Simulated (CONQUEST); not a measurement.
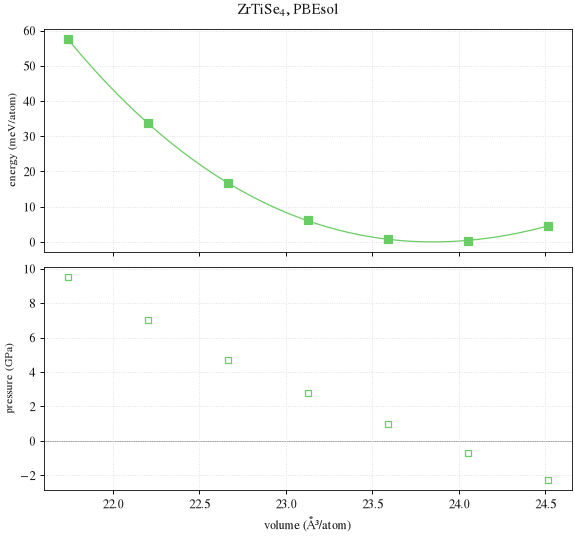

How it was computed, with CONQUEST 1.3: DFT in numerical atomic orbitals with pseudopotentials, no spin polarisation; energies at scaled volumes of the given cell, shape and fractions fixed, counted from the fit's minimum, third-order Birch-Murnaghan fit. Level: PBEsol.

k mesh 7×5×5; occupations Fermi–Dirac; smearing width 0.05 eV; potentials PseudoDojo NC PBEsol; program settings basis DZP, grid points 40,64,72.

Cell as given: a = 3.669 Å, b = 6.100 Å, c = 6.200 Å, α = 90.00°, β = 90.00°, γ = 90.00°; 6 atoms.

Energy and pressure against volume for ZrTiSe₄, space group P2/m (No. 10).

A third-order Birch–Murnaghan fit gives V0 = 23.85 Å³/atom, B0 = 82.6 GPa and B′ = 4.8. The energy is 57.61 meV/atom at volume 21.74 Å³/atom and 4.56 meV/atom at 24.51 Å³/atom; the lowest computed point is at volume 24.05 Å³/atom (0.36 meV/atom). The pressure falls from 9.51 GPa at volume 21.74 Å³/atom to −2.27 GPa at 24.51 Å³/atom, and changes sign near 23.86 Å³/atom.

Limits of the calculation: shape and atomic fractions are frozen while scaling, which makes layered, chain and framework solids too stiff.

The PBEsol equation of state behind this took 25 min on one thread of Intel Xeon Platinum 8259CL (Skylake/Cascade Lake). The host was shared with other jobs.
